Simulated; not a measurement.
**Single-point calculation, with input and output: Ti3Si2**

System: Ti3Si2, multiplicity 5.
Method: UKS PBE0-D4/def2-TZVP.

The geometry comes from this level: PBE-D4/def2-SVP.

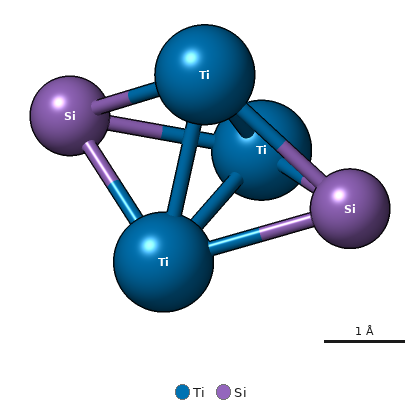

**Figure 1.** The structure as given in the input (ball-and-stick view, seen at a tilt). Sticks mark near contacts.

## Input
```yaml
crystal:
  periodic: [false, false, false]
  atoms:
    - {symbol: Ti, position_ang: [-0.184783, -0.106245, 1.411344]}
    - {symbol: Ti, position_ang: [0.468845, 1.222259, -0.568550]}
    - {symbol: Ti, position_ang: [-0.283937, -1.115789, -0.843287]}
    - {symbol: Si, position_ang: [1.918303, -0.641605, 0.203123]}
    - {symbol: Si, position_ang: [-1.918428, 0.641390, -0.202629]}
basis:
  gaussian: {orbitals: def2-TZVP, initial_orbitals: start.molden}
magnetization: {spin_polarized: true, initial_magnetization: 4}
hamiltonian: {xc: pbe0, dispersion: d4}
scf: {omitted_lower_state_checks: [starts]}
output: {orbitals: {seedname: orbitals}}
```

Hardware: 4 threads of Arm Neoverse V1, 23 GiB of memory available, shared host.

Command:
```bash
dft run in.yaml --threads 4 --pin off --events-out ev --progress --plain --max-ram 4787MiB
```

## What the program printed
```
Functional definition: PBE0
  name "PBE0"
  cite "Adamo & Barone, J. Chem. Phys. 110, 6158 (1999) doi:10.1063/1.478522"
  cite "Perdew, Burke & Ernzerhof, Phys. Rev. Lett. 77, 3865 (1996) doi:10.1103/PhysRevLett.77.3865"
  parent pbe
  parameter a = 0.25
  parameter kappa = 0.804
  parameter beta = 0.06672455060314922
  exchange = (1 - a)*pbe_x(kappa = kappa, mu = beta*pi^2/3) + a*exact_x
  correlation = pbe_c(beta = beta)
these checks for a lower state are left out or cut short: starts
1934 factors; their error is unknown
mean field evaluation 1: about -85071.3848 eV, gradient 8.2e1 eV
mean field evaluation 2: about -85073.2693 eV, gradient 3.0e0 eV
mean field evaluation 4: about -85073.8644 eV, gradient 2.3e-1 eV
mean field evaluation 8: about -85073.8654 eV, gradient 1.6e-5 eV
mean field -85073.86538178 eV, -3126.4068876433 hartree, gradient 1.6e-5 eV, S^2 6.161381; 0 other end points of the search recorded, 0 dependent functions left out
reference -85073.86541100 eV, -3126.4068887170 hartree; 49, 45 occupied and 160, 164 virtual orbitals, 1934 factors
Total energy: -85074.13570339 eV, -3126.4168217793 hartree
Checks for a lower state left out: starts
```

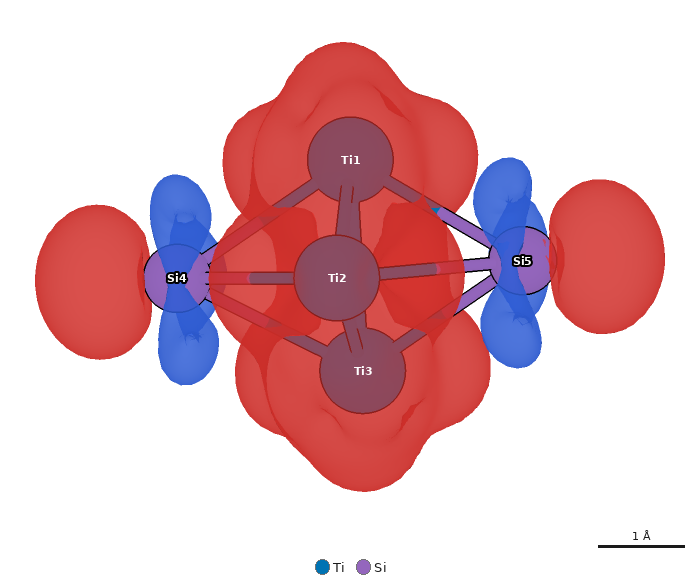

**Figure 2.** Isosurfaces of the spin density at +0.02 (red) and −0.02 e/Å³ (blue), seen at a tilt. The unpaired spin (4 electrons) lies mostly on Ti1 (about 1.2), Ti2 (about 1.2), Ti3 (about 1.2), Si4 (about 0.1) and Si5 (about 0.1), in electrons by Hirshfeld's partition.

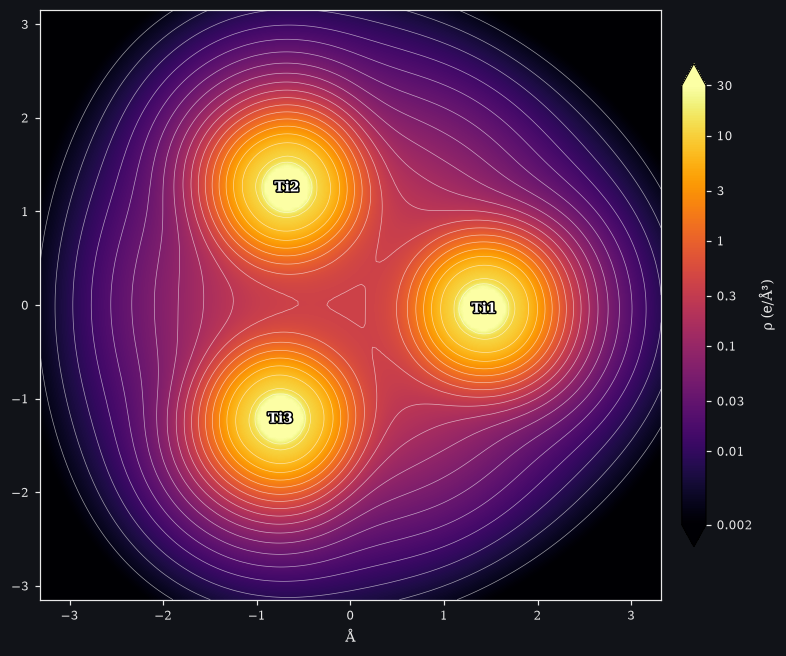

**Figure 3.** Total electron density on the plane of atoms Ti2, Ti1 and Ti3. Atoms in the plane: Ti. Ti–Ti (2.47 Å): ρ at the midpoint is about 0.38 e/Å³.

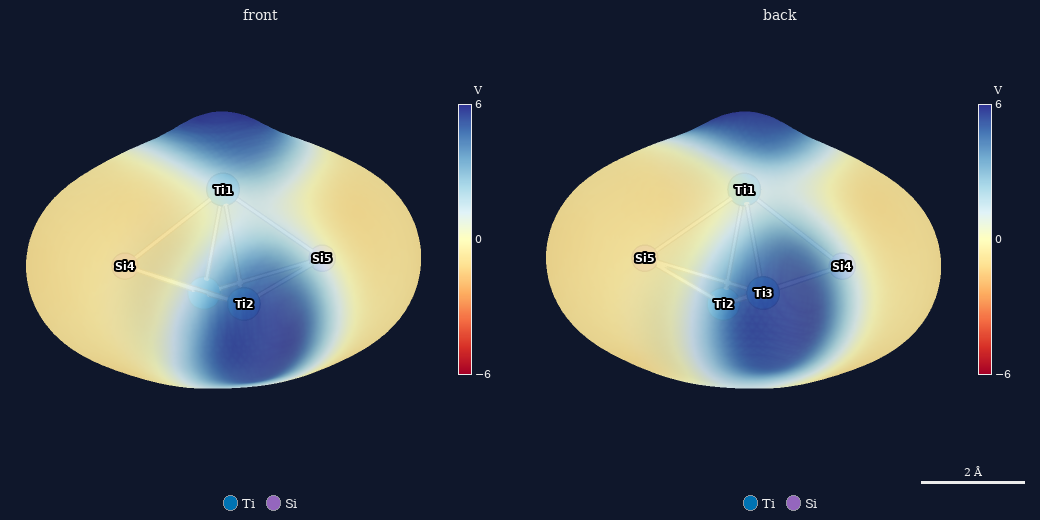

**Figure 4.** The electrostatic potential painted on the density surface at 0.004 e/bohr³, seen at a tilt and from behind; the colour scale runs from red (negative) to blue (positive).

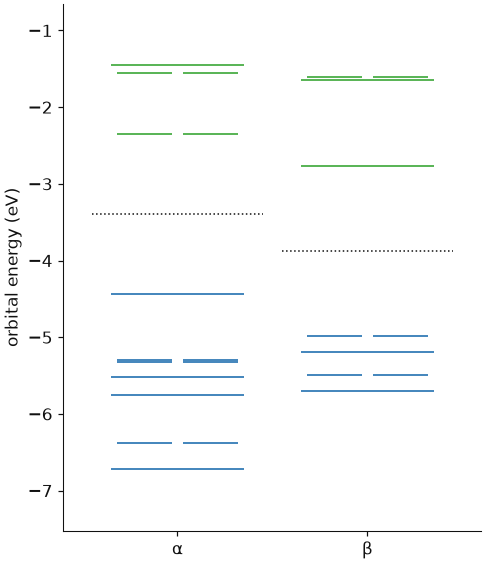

**Figure 5.** Orbital energies near the frontier for α and β spins; the dotted line parts filled from empty levels, and levels within 0.02 eV of each other stand side by side. α: highest filled −4.44 eV, lowest empty −2.35 eV, 2.09 eV apart; β: highest filled −4.98 eV, lowest empty −2.77 eV, 2.21 eV apart.

## Key numbers

```json
{"quantity": "outcome", "value": "converged"}
{"quantity": "total energy", "value": "−85074.1357 eV"}
{"quantity": "mean-field energy", "value": "−85073.8654 eV"}
{"quantity": "dispersion energy", "value": "−0.2703 eV"}
{"quantity": "⟨S²⟩", "value": "6.161"}
{"quantity": "SCF solution under orbital rotations", "value": "stable"}
{"quantity": "HOMO (either spin)", "value": "−4.44 eV"}
{"quantity": "LUMO (either spin)", "value": "−2.77 eV"}
{"quantity": "wall time", "value": "45 s (CPU time 2.9 min)"}
{"quantity": "peak memory", "value": "1.7 GiB"}
```
